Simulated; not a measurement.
# Dielectric function of MoS₂

MoS₂ (space group P6₃/mmc, No. 194); a = 3.141 Å and c = 12.579 Å. The response was computed with PBEsol, from independent transitions between the bands, on a mesh of 12 × 12 × 2 k-points with the bands interpolated in between, with Gaussian lines of 0.17 eV full width.

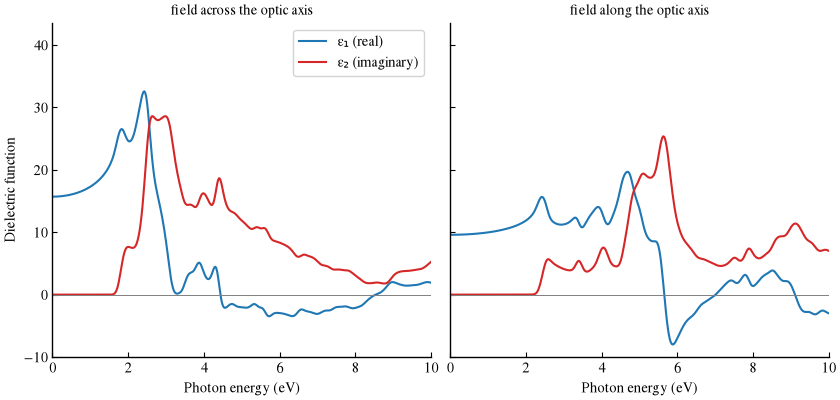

The curve of ε₁ starts from ε∞ = 15.70 with the field across the optic axis, which gives a refractive index of 3.96 for light well below the gap. ε₂ is largest at 3.0 eV, where it reaches 28.6, with further clear peaks at 4.0 and 4.4 eV. ε₁ is negative from 4.4 to 8.5 eV; at normal incidence a surface reflects 20 to 53 % of that light. With the field along the optic axis, ε₁ starts from 9.59 (an index of 3.10). ε₂ is largest at 5.6 eV, where it reaches 25.4, with further clear peaks at 4.0, 7.9 and 9.1 eV. ε₁ first turns negative at 5.7 eV. The smallest vertical gap is 1.74 eV; what little ε₂ shows below it comes from the line width.

Local fields are left out. The smallest gap of all, 0.98 eV, is indirect; the weak absorption that sets in there needs phonons and is missing here. PBEsol as a rule gives too small gaps, so direct absorption probably starts at a higher energy in the real crystal.

Run time: 74 s on 4 threads of Intel Xeon at 2.70GHz, shared host (SCF, optical response and bands, PBEsol, MoS2, 6 atoms, k-mesh 8×8×2, cutoff 420 eV, dense mesh 12×12×2).
